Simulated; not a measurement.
## Run report: C$_{7}$H$_{7}$Cl$_{3}$Ti, geometry relaxation

- system: C$_{7}$H$_{7}$Cl$_{3}$Ti (Ti(C5H4vinyl)Cl3)
- method: RKS PBE-D4/def2-SVP

The geometry: GFN2-xTB start.

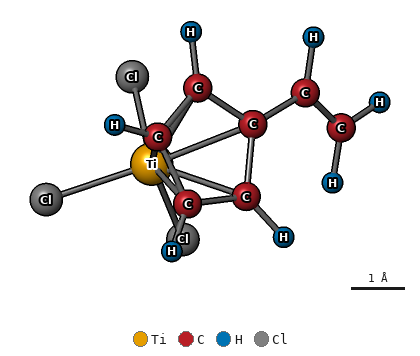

The input geometry (ball-and-stick view, seen at a tilt). Sticks mark near contacts.

## Input
```yaml
crystal:
  periodic: [false, false, false]
  atoms:
    - {symbol: Ti, position_ang: [-0.278470, 0.639110, -1.326980]}
    - {symbol: C, position_ang: [0.350670, -0.215730, 0.670720]}
    - {symbol: C, position_ang: [1.136930, -1.440840, 0.713850]}
    - {symbol: C, position_ang: [0.675020, -2.632710, 0.348790]}
    - {symbol: C, position_ang: [0.879360, 1.105930, 0.609000]}
    - {symbol: C, position_ang: [-0.198340, 2.012860, 0.558580]}
    - {symbol: C, position_ang: [-1.402990, 1.269010, 0.600580]}
    - {symbol: C, position_ang: [-1.071490, -0.101390, 0.673970]}
    - {symbol: H, position_ang: [2.159980, -1.330380, 1.056940]}
    - {symbol: H, position_ang: [1.290410, -3.513970, 0.397970]}
    - {symbol: H, position_ang: [-0.327060, -2.760680, -0.033420]}
    - {symbol: H, position_ang: [1.928930, 1.366040, 0.685110]}
    - {symbol: H, position_ang: [-0.121600, 3.092840, 0.590430]}
    - {symbol: H, position_ang: [-2.399860, 1.685340, 0.685270]}
    - {symbol: H, position_ang: [-1.771930, -0.909970, 0.842780]}
    - {symbol: Cl, position_ang: [1.597650, 0.375320, -2.332260]}
    - {symbol: Cl, position_ang: [-1.052380, 2.286470, -2.465840]}
    - {symbol: Cl, position_ang: [-1.394810, -0.927250, -2.275490]}
basis:
  gaussian: {orbitals: def2-SVP}
hamiltonian: {xc: pbe, dispersion: d4}
scf: {lower_state_search: "off"}
output: {orbitals: {seedname: orbitals}}
relax: {f_tol: 0.03, max_steps: 70}
```

Run on 4 threads of Arm Neoverse V1, 23 GiB of memory available, shared host.

Launched with:
```bash
dft run in.yaml --threads 4 --pin off --events-out ev --progress --plain --max-ram 6963MiB
```

## Log
```
Functional definition: PBE
  name "PBE"
  cite "Perdew, Burke & Ernzerhof, Phys. Rev. Lett. 77, 3865 (1996) doi:10.1103/PhysRevLett.77.3865"
  parent pbe
  parameter kappa = 0.804
  parameter beta = 0.06672455060314922
  exchange = pbe_x(kappa = kappa, mu = beta*pi^2/3)
  correlation = pbe_c(beta = beta)
these checks for a lower state are left out or cut short: stability, starts, cluster_reference, orbital_swaps, neighbouring_geometries, increment
2477 factors; their error is unknown
mean field evaluation 1: about -67995.0887 eV, gradient 7.6e1 eV
mean field evaluation 2: about -67945.0708 eV, gradient 1.6e2 eV
mean field evaluation 4: about -67997.3918 eV, gradient 8.7e1 eV
mean field evaluation 8: about -68011.1975 eV, gradient 1.5e0 eV
mean field evaluation 16: about -68011.0704 eV, gradient 2.5e-2 eV
mean field -68011.07041849 eV, -2499.3607383202 hartree, gradient 5.8e-6 eV, S^2 0.000000; 0 other end points of the search recorded, 0 dependent functions left out
the calculation of the forces begins
reference -68011.07051348 eV, -2499.3607418109 hartree; 61, 61 occupied and 157, 157 virtual orbitals, 2477 factors
relax step   1: F+E_penalty+E_count = -68011.82285652 eV  Δ(F+E_penalty+E_count) = +0.000e0 eV  max|allowed force component| = 1.346e0 eV/Å  Δτ_max = 0.0000 Å  (24 SCF iters, accepted)
these checks for a lower state are left out or cut short: stability, starts, cluster_reference, orbital_swaps, neighbouring_geometries, increment
2477 factors; their error is unknown
mean field evaluation 32: about -68011.5272 eV, gradient 3.9e-1 eV
mean field -68011.52755586 eV, -2499.3775378087 hartree, gradient 3.0e-6 eV, S^2 0.000000; 0 other end points of the search recorded, 0 dependent functions left out
[... from here on the field's lines of each further geometry are left out, up to the last ...]
relax step   2: F+E_penalty+E_count = -68012.26724680 eV  Δ(F+E_penalty+E_count) = -4.444e-1 eV  max|allowed force component| = 5.453e-1 eV/Å  Δτ_max = 0.1941 Å  (29 SCF iters, accepted)
relax step   3: F+E_penalty+E_count = -68012.28543728 eV  Δ(F+E_penalty+E_count) = -1.819e-2 eV  max|allowed force component| = 1.985e-1 eV/Å  Δτ_max = 0.1351 Å  (24 SCF iters, accepted)
relax step   4: F+E_penalty+E_count = -68012.29133173 eV  Δ(F+E_penalty+E_count) = -5.894e-3 eV  max|allowed force component| = 1.284e-1 eV/Å  Δτ_max = 0.0400 Å  (24 SCF iters, accepted)
relax step   5: F+E_penalty+E_count = -68012.29441467 eV  Δ(F+E_penalty+E_count) = -3.083e-3 eV  max|allowed force component| = 6.724e-2 eV/Å  Δτ_max = 0.0503 Å  (24 SCF iters, accepted)
relax step   6: F+E_penalty+E_count = -68012.29306299 eV  Δ(F+E_penalty+E_count) = +1.352e-3 eV  max|allowed force component| = 4.034e-1 eV/Å  Δτ_max = 0.1196 Å  (22 SCF iters, rejected (line search))
relax step   7: F+E_penalty+E_count = -68012.29786227 eV  Δ(F+E_penalty+E_count) = -3.448e-3 eV  max|allowed force component| = 3.540e-2 eV/Å  Δτ_max = 0.0598 Å  (24 SCF iters, accepted)
relax step   8: F+E_penalty+E_count = -68012.30140878 eV  Δ(F+E_penalty+E_count) = -3.547e-3 eV  max|allowed force component| = 5.995e-2 eV/Å  Δτ_max = 0.0964 Å  (23 SCF iters, accepted)
relax step   9: F+E_penalty+E_count = -68012.30144836 eV  Δ(F+E_penalty+E_count) = -3.958e-5 eV  max|allowed force component| = 1.928e-1 eV/Å  Δτ_max = 0.1497 Å  (21 SCF iters, accepted)
relax step  10: F+E_penalty+E_count = -68012.30392097 eV  Δ(F+E_penalty+E_count) = -2.473e-3 eV  max|allowed force component| = 1.171e-1 eV/Å  Δτ_max = 0.0398 Å  (23 SCF iters, accepted)
relax step  11: F+E_penalty+E_count = -68012.30465197 eV  Δ(F+E_penalty+E_count) = -7.310e-4 eV  max|allowed force component| = 4.299e-2 eV/Å  Δτ_max = 0.0145 Å  (25 SCF iters, accepted)
relax step  12: F+E_penalty+E_count = -68012.30506867 eV  Δ(F+E_penalty+E_count) = -4.167e-4 eV  max|allowed force component| = 3.286e-2 eV/Å  Δτ_max = 0.0227 Å  (25 SCF iters, accepted)
the calculation of the forces begins
reference -68011.57468925 eV, -2499.3792699289 hartree; 61, 61 occupied and 157, 157 virtual orbitals, 2477 factors
relax step  13: F+E_penalty+E_count = -68012.30537328 eV  Δ(F+E_penalty+E_count) = -3.046e-4 eV  max|allowed force component| = 1.842e-2 eV/Å  Δτ_max = 0.0272 Å  (24 SCF iters, accepted)
these checks for a lower state are left out or cut short: stability, starts, cluster_reference, orbital_swaps, neighbouring_geometries, increment
2477 factors; their error is unknown
mean field -68011.57528751 eV, -2499.3792919145 hartree, gradient 1.1e-6 eV, S^2 0.000000; 0 other end points of the search recorded, 0 dependent functions left out
the calculation of the forces begins
reference -68011.57538226 eV, -2499.3792953966 hartree; 61, 61 occupied and 157, 157 virtual orbitals, 2477 factors
relax step  14: F+E_penalty+E_count = -68012.30556994 eV  Δ(F+E_penalty+E_count) = -1.967e-4 eV  max|allowed force component| = 2.356e-2 eV/Å  Δτ_max = 0.0462 Å  (24 SCF iters, accepted)
```

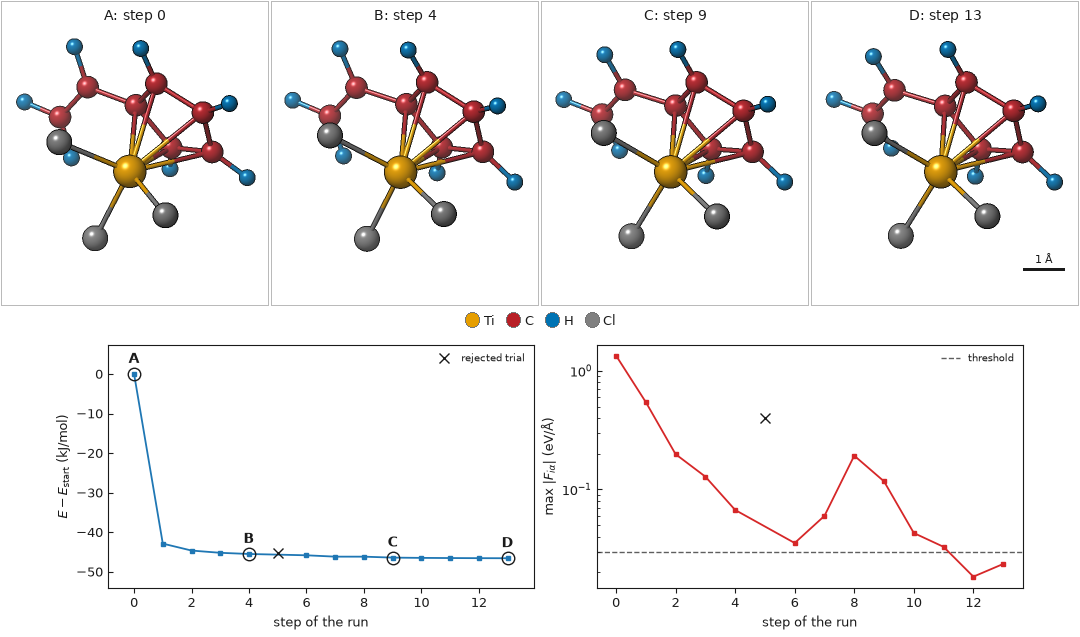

Frames of the relaxation (ball-and-stick view, seen at an oblique angle) above the curves, on which the letters mark them (the first geometry is step 0 here and step 1 in the log).

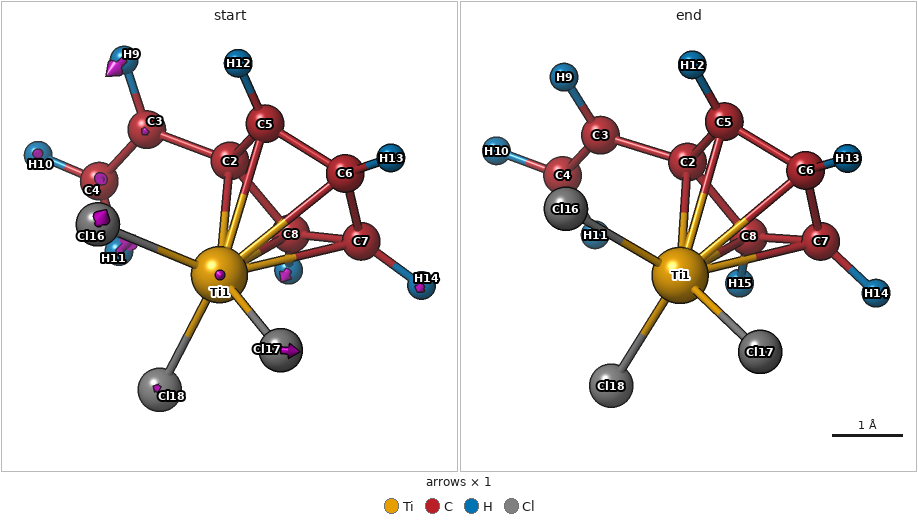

Before (left) and after (right) the relaxation, at one scale (ball-and-stick view, seen at an oblique angle). The pink arrows give the displacements, at true length. The energy falls by 46.6 kJ/mol in 13 geometry steps. The largest force component goes from 1.3 to 0.024 eV/Å. The line search rejected the trial step at point 5 (counted from 0) and went back. The largest move after the best rigid fit is that of H11, 0.60 Å. Largest moves by element: H 0.60 Å, Cl 0.37 Å, C 0.23 Å, Ti 0.13 Å. Distances before and after: Ti1–C2 2.262 → 2.369 Å, Ti1–C8 2.276 → 2.365 Å, Ti1–Cl16 2.145 → 2.220 Å, Ti1–Cl17 2.147 → 2.217 Å. Among the angles that change: Ti1–C7–H14 128.0° → 118.2°, Ti1–C8–H15 127.2° → 118.9°, Ti1–C5–H12 126.5° → 118.7°. (Atoms are counted from 1 in the order of the input.)

```
Total energy: -68012.30566469 eV, -2499.4061327808 hartree
Atom 0 at    -0.254792     0.752810    -1.393275 Å, force    -0.004909    -0.001963     0.003666 eV/Å
Atom 1 at     0.337942    -0.254653     0.667477 Å, force    -0.000542    -0.007098    -0.000612 eV/Å
Atom 2 at     1.127422    -1.483082     0.607036 Å, force    -0.005934    -0.015312    -0.000493 eV/Å
Atom 3 at     0.629908    -2.737087     0.546606 Å, force     0.000713     0.016643    -0.000426 eV/Å
Atom 4 at     0.883649     1.074556     0.658802 Å, force    -0.005758     0.000924     0.001948 eV/Å
Atom 5 at    -0.186497     2.005430     0.617185 Å, force     0.000942    -0.004125     0.001406 eV/Å
Atom 6 at    -1.410408     1.266990     0.608668 Å, force     0.005556    -0.003846    -0.000657 eV/Å
Atom 7 at    -1.092600    -0.116030     0.640176 Å, force     0.002604     0.004013    -0.002158 eV/Å
Atom 8 at     2.220766    -1.335225     0.602813 Å, force    -0.017644    -0.006263    -0.001442 eV/Å
Atom 9 at     1.300088    -3.608184     0.501760 Å, force    -0.003466     0.002589     0.001743 eV/Å
Atom 10 at    -0.452995    -2.939298     0.521602 Å, force     0.023563     0.011493     0.001699 eV/Å
Atom 11 at     1.952532     1.316072     0.635303 Å, force     0.000148     0.000696    -0.000372 eV/Å
Atom 12 at    -0.095009     3.095770     0.549752 Å, force     0.000708     0.000037    -0.000547 eV/Å
Atom 13 at    -2.416809     1.695498     0.531216 Å, force    -0.000821     0.000040    -0.000134 eV/Å
Atom 14 at    -1.816254    -0.937355     0.607076 Å, force     0.001010    -0.000477    -0.000521 eV/Å
Atom 15 at     1.786272     0.693492    -2.265689 Å, force     0.003912    -0.000330    -0.002805 eV/Å
Atom 16 at    -1.221152     2.505490    -2.348019 Å, force     0.000195     0.002420    -0.000748 eV/Å
Atom 17 at    -1.292043    -0.995192    -2.288487 Å, force    -0.000275     0.000557     0.000451 eV/Å
Dipole moment:     0.015468    -0.071228     0.788921 e Å
Checks for a lower state left out: stability, starts, cluster_reference, orbital_swaps, neighbouring_geometries, increment
```

## Trajectory as extended XYZ (Å, eV, eV/Å), 6 of the 14 frames kept, from step=1 to step=14
```
18
Properties=species:S:1:pos:R:3:forces:R:3 step=1 energy=-68011.82286
Ti   -0.2785    0.6391   -1.3270   -0.0095   0.2846  -0.8090
C     0.3507   -0.2157    0.6707    0.1737  -0.2240   0.7514
C     1.1369   -1.4408    0.7138   -0.1451   0.6726  -0.0479
C     0.6750   -2.6327    0.3488   -0.1608  -0.4068  -0.0069
C     0.8794    1.1059    0.6090    0.0393   0.0263   0.5584
C    -0.1983    2.0129    0.5586   -0.0088   0.1359   0.5120
C    -1.4030    1.2690    0.6006   -0.0276   0.0073   0.6028
C    -1.0715   -0.1014    0.6740   -0.0391   0.0171   0.5604
H     2.1600   -1.3304    1.0569    0.6289   0.0688   0.1338
H     1.2904   -3.5140    0.3980    0.5202  -0.7122   0.0751
H    -0.3271   -2.7607   -0.0334   -0.6975  -0.0740  -0.3115
H     1.9289    1.3660    0.6851    0.4604   0.0727  -0.2832
H    -0.1216    3.0928    0.5904    0.0226   0.4800  -0.2907
H    -2.3999    1.6853    0.6853   -0.4546   0.1773  -0.2854
H    -1.7719   -0.9100    0.8428   -0.2843  -0.4044  -0.2298
Cl    1.5977    0.3753   -2.3323    1.3455  -0.1259  -0.3103
Cl   -1.0524    2.2865   -2.4658   -0.5223   1.1895  -0.3741
Cl   -1.3948   -0.9273   -2.2755   -0.8411  -1.1848  -0.2451
18
Properties=species:S:1:pos:R:3:forces:R:3 step=4 energy=-68012.29133
Ti   -0.2781    0.6941   -1.3684   -0.0207   0.0101  -0.0456
C     0.3495   -0.2305    0.7200    0.0072  -0.0565   0.0474
C     1.1424   -1.4632    0.7058    0.0010   0.0451  -0.0591
C     0.6703   -2.6917    0.4032   -0.0841   0.0015  -0.0527
C     0.8823    1.1027    0.6566   -0.0255   0.0065   0.0118
C    -0.1986    2.0215    0.5916    0.0334  -0.0394   0.0028
C    -1.4143    1.2720    0.6232    0.0272  -0.0461   0.0101
C    -1.0811   -0.1067    0.7084    0.0102   0.0426  -0.0271
H     2.2143   -1.3328    0.9375   -0.0442  -0.0234   0.0014
H     1.3322   -3.5721    0.4097   -0.0335   0.0415   0.0136
H    -0.3764   -2.8482    0.0826    0.1284  -0.0032   0.0841
H     1.9478    1.3548    0.6107    0.0175  -0.0013  -0.0089
H    -0.1181    3.1089    0.4857    0.0019   0.0207  -0.0084
H    -2.4260    1.6863    0.5455   -0.0217   0.0113  -0.0039
H    -1.7933   -0.9374    0.7370   -0.0154  -0.0148  -0.0100
Cl    1.7396    0.4560   -2.2626   -0.0044   0.0094   0.0114
Cl   -1.1160    2.4759   -2.3903    0.0008  -0.0088   0.0234
Cl   -1.4765   -0.9897   -2.1960    0.0220   0.0049   0.0098
18
Properties=species:S:1:pos:R:3:forces:R:3 step=6 energy=-68012.29306 accepted=F
Ti   -0.2678    0.7087   -1.3807   -0.0343   0.0659   0.0377
C     0.3431   -0.2406    0.7043    0.0132   0.0758   0.0001
C     1.1308   -1.4647    0.6752    0.2117   0.1329   0.0652
C     0.6538   -2.6999    0.4545   -0.0384  -0.4034  -0.0485
C     0.8821    1.0877    0.6555    0.1466   0.0510   0.0176
C    -0.1904    2.0100    0.5961   -0.0038   0.1387  -0.0130
C    -1.4087    1.2677    0.6084   -0.1133   0.0530   0.0425
C    -1.0835   -0.1097    0.6823   -0.1196  -0.1164  -0.0284
H     2.2124   -1.3419    0.8434    0.0474   0.0833  -0.0300
H     1.3352   -3.5634    0.4448   -0.0370  -0.0339   0.0159
H    -0.4063   -2.8961    0.2426   -0.0804  -0.0057  -0.0249
H     1.9491    1.3356    0.6143    0.0072  -0.0119   0.0077
H    -0.1054    3.0985    0.5003    0.0057   0.0034  -0.0044
H    -2.4164    1.6912    0.5214   -0.0053  -0.0101   0.0130
H    -1.7981   -0.9394    0.6893   -0.0204   0.0079  -0.0040
Cl    1.7530    0.5422   -2.2813    0.0096   0.0034   0.0139
Cl   -1.1620    2.5016   -2.3352    0.0066  -0.0159  -0.0580
Cl   -1.4209   -0.9874   -2.2352    0.0046  -0.0179  -0.0025
18
Properties=species:S:1:pos:R:3:forces:R:3 step=9 energy=-68012.30145
Ti   -0.2597    0.7375   -1.3862    0.0437   0.0297  -0.0619
C     0.3375   -0.2502    0.6823    0.0056   0.0365   0.0051
C     1.1273   -1.4770    0.6305    0.0224  -0.1761  -0.0242
C     0.6308   -2.7305    0.5109   -0.0230   0.1016   0.0110
C     0.8836    1.0787    0.6627    0.0406  -0.0058  -0.0223
C    -0.1852    2.0093    0.6135   -0.0224   0.0327  -0.0211
C    -1.4093    1.2712    0.6112   -0.0210   0.0313   0.0083
C    -1.0925   -0.1110    0.6551   -0.0107  -0.0368   0.0234
H     2.2239   -1.3325    0.6823   -0.1487  -0.0260  -0.0104
H     1.3107   -3.5949    0.4789   -0.0328  -0.0162  -0.0013
H    -0.4524   -2.9389    0.4180    0.1928   0.0692   0.0214
H     1.9529    1.3195    0.6334   -0.0086  -0.0035   0.0017
H    -0.0935    3.0993    0.5351   -0.0005  -0.0145   0.0028
H    -2.4158    1.7002    0.5328    0.0078  -0.0059  -0.0005
H    -1.8162   -0.9333    0.6376    0.0082   0.0134  -0.0050
Cl    1.7727    0.6764   -2.2868   -0.0378  -0.0262   0.0647
Cl   -1.1989    2.4954   -2.3623   -0.0236  -0.0337   0.0286
Cl   -1.3158   -1.0192   -2.2489    0.0080   0.0301  -0.0204
18
Properties=species:S:1:pos:R:3:forces:R:3 step=11 energy=-68012.30465
Ti   -0.2595    0.7401   -1.3873    0.0028  -0.0055  -0.0230
C     0.3394   -0.2495    0.6808    0.0029   0.0133   0.0085
C     1.1289   -1.4778    0.6302   -0.0133  -0.0049  -0.0114
C     0.6340   -2.7287    0.5187    0.0319  -0.0138  -0.0430
C     0.8841    1.0800    0.6596    0.0126  -0.0042   0.0050
C    -0.1864    2.0096    0.6114   -0.0072   0.0080  -0.0003
C    -1.4096    1.2703    0.6111   -0.0101   0.0094   0.0052
C    -1.0908   -0.1120    0.6550   -0.0050  -0.0142  -0.0054
H     2.2214   -1.3343    0.6747   -0.0005   0.0069   0.0020
H     1.3097   -3.5956    0.4770   -0.0155  -0.0131   0.0202
H    -0.4446   -2.9308    0.4263    0.0015   0.0117   0.0211
H     1.9529    1.3222    0.6306   -0.0018  -0.0013   0.0008
H    -0.0960    3.0995    0.5340    0.0010  -0.0031  -0.0003
H    -2.4166    1.6977    0.5328    0.0025  -0.0028  -0.0001
H    -1.8130   -0.9351    0.6352   -0.0020   0.0043  -0.0015
Cl    1.7790    0.6497   -2.2659   -0.0123   0.0063   0.0075
Cl   -1.2113    2.4952   -2.3536    0.0076  -0.0028   0.0015
Cl   -1.3218   -1.0006   -2.2707    0.0050   0.0055   0.0131
18
Properties=species:S:1:pos:R:3:forces:R:3 step=14 energy=-68012.30557
Ti   -0.2548    0.7528   -1.3933   -0.0049  -0.0020   0.0037
C     0.3379   -0.2547    0.6675   -0.0005  -0.0071  -0.0006
C     1.1274   -1.4831    0.6070   -0.0059  -0.0153  -0.0005
C     0.6299   -2.7371    0.5466    0.0007   0.0166  -0.0004
C     0.8836    1.0746    0.6588   -0.0058   0.0009   0.0019
C    -0.1865    2.0054    0.6172    0.0009  -0.0041   0.0014
C    -1.4104    1.2670    0.6087    0.0056  -0.0038  -0.0007
C    -1.0926   -0.1160    0.6402    0.0026   0.0040  -0.0022
H     2.2208   -1.3352    0.6028   -0.0176  -0.0063  -0.0014
H     1.3001   -3.6082    0.5018   -0.0035   0.0026   0.0017
H    -0.4530   -2.9393    0.5216    0.0236   0.0115   0.0017
H     1.9525    1.3161    0.6353    0.0001   0.0007  -0.0004
H    -0.0950    3.0958    0.5498    0.0007   0.0000  -0.0005
H    -2.4168    1.6955    0.5312   -0.0008   0.0000  -0.0001
H    -1.8163   -0.9374    0.6071    0.0010  -0.0005  -0.0005
Cl    1.7863    0.6935   -2.2657    0.0039  -0.0003  -0.0028
Cl   -1.2212    2.5055   -2.3480    0.0002   0.0024  -0.0007
Cl   -1.2920   -0.9952   -2.2885   -0.0003   0.0006   0.0005
```

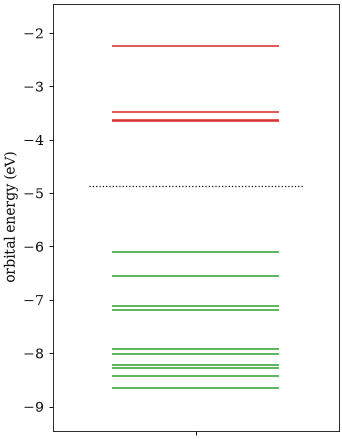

Orbital energies near the frontier; the dotted line parts filled from empty levels, and levels within 0.02 eV of each other stand side by side. Highest filled −6.10 eV, lowest empty −3.65 eV, 2.45 eV apart.

## Summary

```csv
quantity,value
outcome,converged
total energy,−68012.3057 eV
mean-field energy,−68011.5754 eV
dispersion energy,−0.7303 eV
HOMO,−6.10 eV
LUMO,−3.65 eV
largest force (length of the vector) at the end,0.026 eV/Å
dipole moment,3.81 D
wall time,64 s (CPU time 4 min)
peak memory,0.44 GiB
```
